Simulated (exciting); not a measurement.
# Core excitons at the Si K edge of SiC (Moissanite 3C), part 2 of 3

Aim: the Si K absorption edge of SiC (Moissanite 3C) with the electron–hole interaction treated explicitly, and what each term of the kernel does. The measurement to meet: XANES on cubic SiC powder, reported in High-Quality Epitaxial N Doped Graphene on SiC with Tunable Interfacial Interactions via Electron/Ion Bridges for Stable Lithium-Ion Storage (pmc:10439101, 2023), with first peak at 1845.5 eV, second peak at 1851.8 eV and third peak at 1859.2 eV.

exciting sodium; X-ray absorption, core-level Bethe-Salpeter equation, exchange and statically screened direct term, Tamm-Dancoff, all-electron LAPW+lo PBE.

So far. Step 3 (A richer basis for the empty states): Against the first ground state the total energy moves by -1 meV an atom and the gap by 0.00 eV.

## Step 4: Screening, kernels and BSE for Si atom 1

The absorber has 4 C at 1.89 Å (tetrahedral, site symmetry -43m).

Input file input.xml:

```
<input>
  <title>SiC</title>
  <structure speciespath="." autormt="false" epslat="1.0e-5">
    <crystal>
      <basevect>0.0000000000 4.1177132248 4.1177132248</basevect>
      <basevect>4.1177132248 0.0000000000 4.1177132248</basevect>
      <basevect>4.1177132248 4.1177132248 0.0000000000</basevect>
    </crystal>
    <species speciesfile="Si.xml" rmt="2.005">
      <atom coord="0.0000000000 0.0000000000 0.0000000000"/>
    </species>
    <species speciesfile="C.xml" rmt="1.454">
      <atom coord="0.7500000000 0.7500000000 0.7500000000"/>
    </species>
  </structure>
  <groundstate do="skip" xctype="GGA_PBE" ngridk="6 6 6" rgkmax="7" gmaxvr="14" nempty="8" swidth="0.001" maxscl="100" epsengy="1e-5"/>
  <xs xstype="BSE" ngridk="6 6 6" ngridq="6 6 6" vkloff="0.097 0.273 0.493" rgkmax="7" nempty="15" gqmax="3" lmaxapwwf="5" lmaxemat="2" broad="0.01654" tevout="true">
    <energywindow intv="64.998 66.615" points="439"/>
    <screening screentype="full" nempty="29"/>
    <BSE xas="true" xasspecies="1" xasatom="1" xasedge="K" bsetype="singlet" nstlxas="1 11"/>
    <qpointset>
      <qpoint>0 0 0</qpoint>
    </qpointset>
    <plan>
      <doonly task="xsgeneigvec"/>
      <doonly task="writepmatxs"/>
      <doonly task="scrgeneigvec"/>
      <doonly task="scrwritepmat"/>
      <doonly task="screen"/>
      <doonly task="scrcoulint"/>
      <doonly task="exccoulint"/>
    </plan>
  </xs>
</input>
```

Input file input.xml for the last start (plan only):

```
  <plan>
    <doonly task="bse"/>
  </plan>
```

Command:

```console
$ OMP_NUM_THREADS=1 mpirun -n 4 exciting
$ OMP_NUM_THREADS=4 exciting
```

Numbers of over 12 decimals in the logs are rounded to 6 here.

Log:

```text
| EXCITING SODIUM started for task xsgeneigvec ( 301)                          =
One-shot GS runs for BSE calculations
One-shot GS runs for k+qmt/2 grids
Info(xsgeneigvec): Generating eigenvectors for Q-point      1
Info(xsgeneigvec): Generation of eigenvectors finished
| EXCITING SODIUM started for task writepmatxs ( 320)                          =
Info(writepmatxs): Momentum matrix elements finished
| EXCITING SODIUM started for task scrgeneigvec ( 401)                         =
One-shot GS runs for BSE calculations
One-shot GS runs for k+qmt/2 grids
Info(xsgeneigvec): Generating eigenvectors for Q-point      1
Using screening GS parameters.
Info(xsgeneigvec): Generation of eigenvectors finished
| EXCITING SODIUM started for task scrwritepmat ( 420)                         =
Info(writepmatxs): Momentum matrix elements finished
Info(scrwritepmat): Momentum matrix elements for screening finished
| EXCITING SODIUM started for task screen ( 430)                               =
Info(screenlauncher): Calculating screening for unshifted q-grid.
Info(screenlauncher): Number of q points:      22
Info(screenlauncher): lowest (partially)  unoccupied state:      5
Info(screenlauncher): highest (partially) occupied state  :      4
Info(screenlauncher): number of occupied states considered:    4
Info(screenlauncher): number of unoccupied states considered:   30
Info(screenlauncher): Starting loop over q-points
Info(screenlauncher): Screening for unshifted q-grid finished
Info(screenlauncher): Screening finished
| EXCITING SODIUM started for task scrcoulint ( 440)                           =
Info(scrcoulintlauncher): Setting up screened Coulomb interaction matrix W.
Info(scrcoulintlauncher): Using momentum transfer vectors from list :   1 to  1
Info(scrcoulintlauncher): Calculating screened Coulomb interaction matrix W
Info(scrcoulintlauncher): Momentum transfer list index: iqmt=  1
Info(scrcoulintlauncher): Momentum transfer: vqmtl=   0.000   0.000   0.000
Info(scrcoulintlauncher): Calculating RR block of W
Info(scrcoulint): Inspecting occupations...
Info(setranges_modxs): Number of non-reduced k-points:      216
Info(setranges_modxs): Number of states considered:       20
Info(setranges_modxs): Number of (partially) occupied states:       10
Info(setranges_modxs): Highest (partially) occupied states:        4
Info(setranges_modxs): Number of (partially) unoccupied states:       16
Info(setranges_modxs): Lowest (partially) unoccupied states:        5
Info(scrcoulint): Selecting transitions...
Info(select_transitions): Inspecting transitions in the  band interval:
  lowest occupied state:   1
  highest occupied state:   2
  lowest unoccupied state:   5
  highest unoccupied state:  15
  Opening gap with a scissor of:      0.000/H      0.000/eV
Info(select_transitions): Number of participating transitions:    4752
Info(scrcoulint): Size of file SCCLI will be about     0.169024 GB
Info(scrcoulint): Using q-grid
Info(scrcoulint): Number of reduced q-points:     22
Info(scrcoulint): Number of non-reduced q-points:    216
Info(scrcoulint): Calculating W(G1,G2,qr) fourier coefficients
Info(scrcoulint): Calculating W matrix elements
Info(scrcoulintlauncher): Screened coulomb interaction finished for iqmt=   1
| EXCITING SODIUM started for task exccoulint ( 441)                           =
Info(exccoulintlauncher): Setting up exchange interaction matrix V.
Info(exccoulintlauncher): Using momentum transfer vectors from list :   1 to  1
Info(exccoulintlauncher):Calculating exchange interaction matrix V
Info(exccoulintlauncher): Momentum transfer list index: iqmt=  1
Info(exccoulintlauncher): Momentum transfer: vqmtl=   0.000   0.000   0.000
Info(exccoulintlauncher): Calculating RR block of V
Info(exccoulint): Inspecting occupations...
Info(setranges_modxs): Number of non-reduced k-points:      216
Info(setranges_modxs): Number of states considered:       20
Info(setranges_modxs): Number of (partially) occupied states:       10
Info(setranges_modxs): Highest (partially) occupied states:        4
Info(setranges_modxs): Number of (partially) unoccupied states:       16
Info(setranges_modxs): Lowest (partially) unoccupied states:        5
Info(exccoulint): Selecting transitions...
Info(select_transitions): Inspecting transitions in the  band interval:
  lowest occupied state:   1
  highest occupied state:   2
  lowest unoccupied state:   5
  highest unoccupied state:  15
  Opening gap with a scissor of:      0.000/H      0.000/eV
Info(select_transitions): Number of participating transitions:    4752
Info(exccoulint): Size of file EXCLI will be about     0.169024 GB
Info(exccoulint): Generating plane wave matrix elements for momentum transfer iqmt=   1
  Timing (in seconds)	   :     148.723
Info(exccoulint): Generating V matrix elements
Info(exccoulint): Zeroing Coulomb potential at G+qmt index:  1
Info(exccoulintlauncher): Exchange interaction finished for iqmt=   1
| EXCITING SODIUM started for task bse ( 445)                                  =
Info(bselauncher): Init time:    0.250771
Info(bselauncher): Setting up and diagonalizing BSE Hamiltonian.
Info(bselauncher): Using momentum transfer vectors from list :   1 to  1
Info(bselauncher): Distributing qmt-points over   1 processes.
Info(bselauncher): BSE type: singlet
Info(bselauncher): Momentum transfer list index: iqmt=  1
Info(bselauncher): Momentum transfer: vqmtl=   0.000   0.000   0.000
Info(bse): Inspecting occupations...
Info(setranges_modxs): Number of non-reduced k-points:      216
Info(setranges_modxs): Number of states considered:       20
Info(setranges_modxs): Number of (partially) occupied states:       10
Info(setranges_modxs): Highest (partially) occupied states:        4
Info(setranges_modxs): Number of (partially) unoccupied states:       16
Info(setranges_modxs): Lowest (partially) unoccupied states:        5
Info(select_transitions): Inspecting transitions in the  band interval:
  lowest occupied state:   1
  highest occupied state:   2
  lowest unoccupied state:   5
  highest unoccupied state:  15
  Opening gap with a scissor of:      0.000/H      0.000/eV
Info(select_transitions): Number of participating transitions:    4752
Info(bse): Selecting transitions...
Info(bse):bsegap (eV):  1780.933638
Info(bse): Assembling BSE matrix
  RR/RA blocks of global BSE-Hamiltonian:
  Size of the Hamiltonian:    4752
  Number of k-points:     216
  Distributing matrix to   1 processes
  Local matrix shape   4752 x  4752
Info(bse): max local RAM needed for BSE matrices ~     0.336491 GB
Info(setup_bse_block): Setting up RR part of hamiltonian
Info(setup_bse_block): Singlet spin state
Info(bse): Diagonalizing RR Hamiltonian (TDA)
Info(bse): Invoking Lapack routine ZHEEVR
      4752 eigen solutions found in the interval:
         i1=       1 i2=    4752
Info(bse): Writing excition energies and oscillator strengths to text file.
Info(makespectrum_dist): Making spectrum using formula for coupling with time reversed AR basis.
Info(makespectrum_dist): Using formalism for vanishing momentum transfer.
Info(writederived): Writing quantities derived from the macroscopic dielectric function.
Info(bselauncher): Spectrum finished for iqmt=  1
Info(bselauncher): All done for BSE type singlet
```

Wall time 11 min (4 MPI ranks of Arm Neoverse V1, shared host).

Wall time by task: xsgeneigvec 5.1 s, writepmatxs 6 s, scrgeneigvec 4.4 s, scrwritepmat 1.7 s, screen 80 s, scrcoulint 6.1 min, exccoulint 2.5 min, bse 52 s.

The Si K spectrum of Si atom 1 (energy from the Kohn–Sham onset, core level to the lowest empty state found on the meshes used, 1780.68 eV; the ground-state mesh sets it, and the shifted mesh has its lowest transition 0.25 eV above it; Im ε scaled to the maximum of the singlet run; cut below the end of the band set):

```csv
E (eV),Im ε
-2.0,0.03
-1.0,0.06
0.0,0.18
1.0,0.34
2.0,0.50
3.0,0.65
4.0,0.80
5.0,1.00
6.0,0.54
7.0,0.41
8.0,0.35
9.0,0.29
10.0,0.26
11.0,0.36
12.0,0.21
13.0,0.15
14.0,0.19
15.0,0.20
16.0,0.22
17.0,0.41
18.0,0.75
19.0,0.43
```

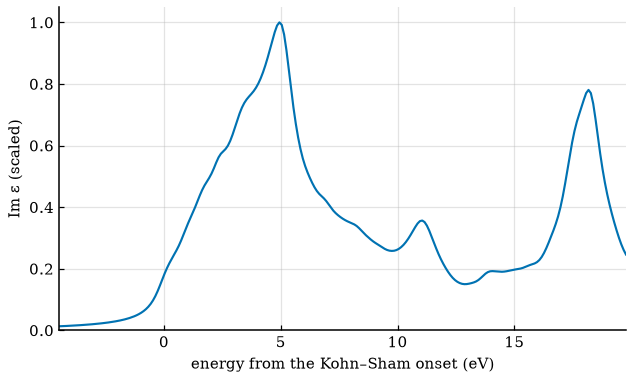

The Si K edge of Si atom 1.

Maxima (height): 4.9 eV (1.00), 11.1 eV (0.36) and 18.2 eV (0.78).

The Hamiltonian has 4752 rows. The lowest groups of eigenvalues and the brightest ones, on the scale above (the program counts from the shifted mesh's onset, 0.25 eV higher). Core spinors bring spin-forbidden partners, so dark means forbidden by spin or by symmetry, and the shifted mesh splits states that symmetry would keep together:

```
energy (eV)  states within 10 meV  relative strength
     -0.093                     2               0.21
      0.096                     4               0.50
      0.323                     2               0.24
      0.372                     2               0.17
      0.492                     2               0.22
      0.519                     2              0.065
      5.052                     2               0.69
      5.077                     2               0.64
      5.089                     2               0.68
     18.079                     2               0.60
     18.221                     2               0.76
     18.244                     2               1.00
     18.278                     2               0.97
```

## Step 5: Independent particles

input.xml, as its differences from that of step 4:

```diff
@@ -19,3 +19,3 @@
     <screening screentype="full" nempty="29"/>
-    <BSE xas="true" xasspecies="1" xasatom="1" xasedge="K" bsetype="singlet" nstlxas="1 11"/>
+    <BSE xas="true" xasspecies="1" xasatom="1" xasedge="K" bsetype="IP" nstlxas="1 11"/>
     <qpointset>
@@ -24,9 +24,3 @@
     <plan>
-      <doonly task="xsgeneigvec"/>
-      <doonly task="writepmatxs"/>
-      <doonly task="scrgeneigvec"/>
-      <doonly task="scrwritepmat"/>
-      <doonly task="screen"/>
-      <doonly task="scrcoulint"/>
-      <doonly task="exccoulint"/>
+      <doonly task="bse"/>
     </plan>
```

Command:

```console
$ OMP_NUM_THREADS=4 exciting
```

Log:

```text
| EXCITING SODIUM started for task bse ( 445)                                  =
Info(bselauncher): Init time:    0.250676
Info(bselauncher): Setting up and diagonalizing BSE Hamiltonian.
Info(bselauncher): Using momentum transfer vectors from list :   1 to  1
Info(bselauncher): Distributing qmt-points over   1 processes.
Info(bselauncher): BSE type: IP
Info(bselauncher): Momentum transfer list index: iqmt=  1
Info(bselauncher): Momentum transfer: vqmtl=   0.000   0.000   0.000
Info(bse): Inspecting occupations...
Info(setranges_modxs): Number of non-reduced k-points:      216
[...]
highest unoccupied state:  15
  Opening gap with a scissor of:      0.000/H      0.000/eV
Info(select_transitions): Number of participating transitions:    4752
Info(bse): Selecting transitions...
Info(bse):bsegap (eV):  1780.933638
Info(bse): IP requested, nothing much to do
Info(bse): Writing excition energies and oscillator strengths to text file.
Info(makespectrum_dist): Making spectrum using formula for coupling with time reversed AR basis.
Info(makespectrum_dist): Using formalism for vanishing momentum transfer.
Info(writederived): Writing quantities derived from the macroscopic dielectric function.
Info(bselauncher): Spectrum finished for iqmt=  1
Info(bselauncher): All done for BSE type IP
```

Wall time 1.5 s (4 threads).

Maxima (height): 6.6 eV (0.64), 12.1 eV (0.53) and 14.3 eV (0.24); the curve is highest at the end of the window. The spectrum differs from the singlet run by 69 % r.m.s. Moving the earlier curve by +3.0 eV leaves 34 %. The highest maximum lies at 6.6 eV (0.64), against 4.9 eV (1.00).

## Step 6: Exchange alone

input.xml, as its differences from that of step 5:

```diff
@@ -19,3 +19,3 @@
     <screening screentype="full" nempty="29"/>
-    <BSE xas="true" xasspecies="1" xasatom="1" xasedge="K" bsetype="IP" nstlxas="1 11"/>
+    <BSE xas="true" xasspecies="1" xasatom="1" xasedge="K" bsetype="RPA" nstlxas="1 11"/>
     <qpointset>
```

Command:

```console
$ OMP_NUM_THREADS=4 exciting
```

Log:

```text
| EXCITING SODIUM started for task bse ( 445)                                  =
Info(bselauncher): Init time:    0.252065
Info(bselauncher): Setting up and diagonalizing BSE Hamiltonian.
Info(bselauncher): Using momentum transfer vectors from list :   1 to  1
Info(bselauncher): Distributing qmt-points over   1 processes.
Info(bselauncher): BSE type: RPA
Info(bselauncher): Momentum transfer list index: iqmt=  1
Info(bselauncher): Momentum transfer: vqmtl=   0.000   0.000   0.000
Info(bse): Inspecting occupations...
Info(setranges_modxs): Number of non-reduced k-points:      216
[...]
Info(setup_bse_block): Setting up RR part of hamiltonian
Info(setup_bse_block): Using RPA approximation
Info(bse): Diagonalizing RR Hamiltonian (TDA)
Info(bse): Invoking Lapack routine ZHEEVR
      4752 eigen solutions found in the interval:
         i1=       1 i2=    4752
Info(bse): Writing excition energies and oscillator strengths to text file.
Info(makespectrum_dist): Making spectrum using formula for coupling with time reversed AR basis.
Info(makespectrum_dist): Using formalism for vanishing momentum transfer.
Info(writederived): Writing quantities derived from the macroscopic dielectric function.
Info(bselauncher): Spectrum finished for iqmt=  1
Info(bselauncher): All done for BSE type RPA
```

Wall time 52 s (4 threads).

Maxima (height): 6.6 eV (0.64), 12.1 eV (0.53) and 14.3 eV (0.24); the curve is highest at the end of the window. The spectrum is that of the independent-particle run within 1 %.

## Step 7: Direct term alone

input.xml, as its differences from that of step 6:

```diff
@@ -19,3 +19,3 @@
     <screening screentype="full" nempty="29"/>
-    <BSE xas="true" xasspecies="1" xasatom="1" xasedge="K" bsetype="RPA" nstlxas="1 11"/>
+    <BSE xas="true" xasspecies="1" xasatom="1" xasedge="K" bsetype="triplet" nstlxas="1 11"/>
     <qpointset>
```

Command:

```console
$ OMP_NUM_THREADS=4 exciting
```

Log:

```text
| EXCITING SODIUM started for task bse ( 445)                                  =
Info(bselauncher): Init time:    0.251330
Info(bselauncher): Setting up and diagonalizing BSE Hamiltonian.
Info(bselauncher): Using momentum transfer vectors from list :   1 to  1
Info(bselauncher): Distributing qmt-points over   1 processes.
Info(bselauncher): BSE type: triplet
Info(bselauncher): Momentum transfer list index: iqmt=  1
Info(bselauncher): Momentum transfer: vqmtl=   0.000   0.000   0.000
Info(bse): Inspecting occupations...
[...]
Info(setup_bse_block): Setting up RR part of hamiltonian
Info(setup_bse_block): Triplet spin state
Info(bse): Diagonalizing RR Hamiltonian (TDA)
Info(bse): Invoking Lapack routine ZHEEVR
      4752 eigen solutions found in the interval:
         i1=       1 i2=    4752
Info(bse): Writing excition energies and oscillator strengths to text file.
Info(makespectrum_dist): Making spectrum using formula for coupling with time reversed AR basis.
Info(makespectrum_dist): Using formalism for vanishing momentum transfer.
Info(writederived): Writing quantities derived from the macroscopic dielectric function.
Info(bselauncher): Spectrum finished for iqmt=  1
Info(bselauncher): All done for BSE type triplet
```

Wall time 57 s (4 threads).

Maxima (height): 4.9 eV (1.00), 11.1 eV (0.36) and 18.2 eV (0.78). The spectrum is that of the singlet run within 1 %.

## Step 8: Another input

In this try the input is made faulty on purpose, to show what that does.

input.xml, as its differences from that of step 7:

```diff
@@ -16,6 +16,6 @@
   <groundstate do="skip" xctype="GGA_PBE" ngridk="6 6 6" rgkmax="7" gmaxvr="14" nempty="8" swidth="0.001" maxscl="100" epsengy="1e-5"/>
-  <xs xstype="BSE" ngridk="6 6 6" ngridq="6 6 6" vkloff="0.097 0.273 0.493" rgkmax="7" nempty="15" gqmax="3" lmaxapwwf="5" lmaxemat="2" broad="0.01654" tevout="true">
+  <xs xstype="BSE" ngridk="6 6 6" ngridq="6 6 6" vkloff="0.097 0.273 0.493" rgkmax="7" nempty="6" gqmax="3" lmaxapwwf="5" lmaxemat="2" broad="0.01654" tevout="true">
     <energywindow intv="64.998 66.615" points="439"/>
     <screening screentype="full" nempty="29"/>
-    <BSE xas="true" xasspecies="1" xasatom="1" xasedge="K" bsetype="triplet" nstlxas="1 11"/>
+    <BSE xas="true" xasspecies="1" xasatom="1" xasedge="K" bsetype="singlet" nstlxas="1 2"/>
     <qpointset>
@@ -24,3 +24,5 @@
     <plan>
-      <doonly task="bse"/>
+      <doonly task="writepmatxs"/>
+      <doonly task="scrcoulint"/>
+      <doonly task="exccoulint"/>
     </plan>
```

Input file input.xml for the last start (plan only):

```
  <plan>
    <doonly task="bse"/>
  </plan>
```

Command:

```console
$ OMP_NUM_THREADS=1 mpirun -n 4 exciting
$ OMP_NUM_THREADS=4 exciting
```

Log:

```text
| EXCITING SODIUM started for task writepmatxs ( 320)                          =
Info(writepmatxs): Momentum matrix elements finished
| EXCITING SODIUM started for task scrcoulint ( 440)                           =
Info(scrcoulintlauncher): Setting up screened Coulomb interaction matrix W.
Info(scrcoulintlauncher): Using momentum transfer vectors from list :   1 to  1
Info(scrcoulintlauncher): Calculating screened Coulomb interaction matrix W
Info(scrcoulintlauncher): Momentum transfer list index: iqmt=  1
[...]
Info(setup_bse_block): Setting up RR part of hamiltonian
Info(setup_bse_block): Singlet spin state
Info(bse): Diagonalizing RR Hamiltonian (TDA)
Info(bse): Invoking Lapack routine ZHEEVR
       864 eigen solutions found in the interval:
         i1=       1 i2=     864
Info(bse): Writing excition energies and oscillator strengths to text file.
Info(makespectrum_dist): Making spectrum using formula for coupling with time reversed AR basis.
Info(makespectrum_dist): Using formalism for vanishing momentum transfer.
Info(writederived): Writing quantities derived from the macroscopic dielectric function.
Info(bselauncher): Spectrum finished for iqmt=  1
Info(bselauncher): All done for BSE type singlet
```

Elapsed: 3 min, on 4 MPI ranks.

Wall time by task: writepmatxs 4.2 s, scrcoulint 2.4 min, exccoulint 29 s, bse 1.8 s.

The input has a fault: far too few conduction bands in the BSE. The spectrum differs from the singlet run by 83 % r.m.s. The highest maximum lies at 5.2 eV (0.26), against 4.9 eV (1.00). Transitions to the missing bands are absent and can't mix into the lines that are left.

```csv
E (eV),first run,this run
-3.0,0.02,0.01
-2.0,0.03,0.01
-1.0,0.06,0.02
0.0,0.18,0.06
1.0,0.34,0.11
2.0,0.50,0.16
3.0,0.65,0.19
4.0,0.80,0.21
5.0,1.00,0.25
6.0,0.54,0.17
7.0,0.41,0.06
8.0,0.35,0.02
9.0,0.29,0.01
10.0,0.26,0.01
11.0,0.36,0.00
12.0,0.21,0.00
13.0,0.15,0.00
14.0,0.19,0.00
15.0,0.20,0.00
16.0,0.22,0.00
17.0,0.41,0.00
18.0,0.75,0.00
19.0,0.43,0.00
```

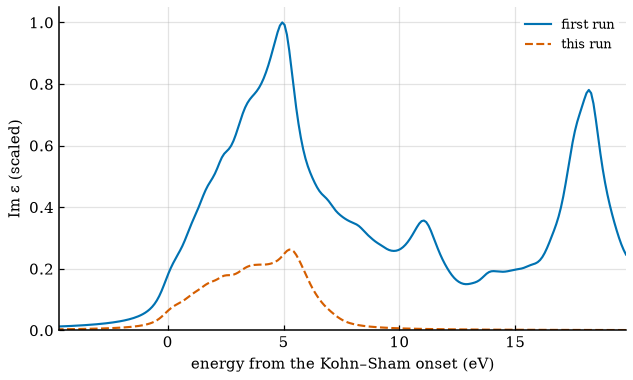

This run beside the first singlet run.

[end of part 2 of 3]

[Banner, clock and machine lines of the logs are left out without a mark of their own.]

[Logs are printed without paths, hosts, clocks, repeated set-up lines and the standing remarks that a program may print on its own settings, such as how far it seeks lower states.]

[Hosts, paths, dates, database ids (printed as entryN), source tags and the programs' standing remarks are cut or masked in the printed files.]
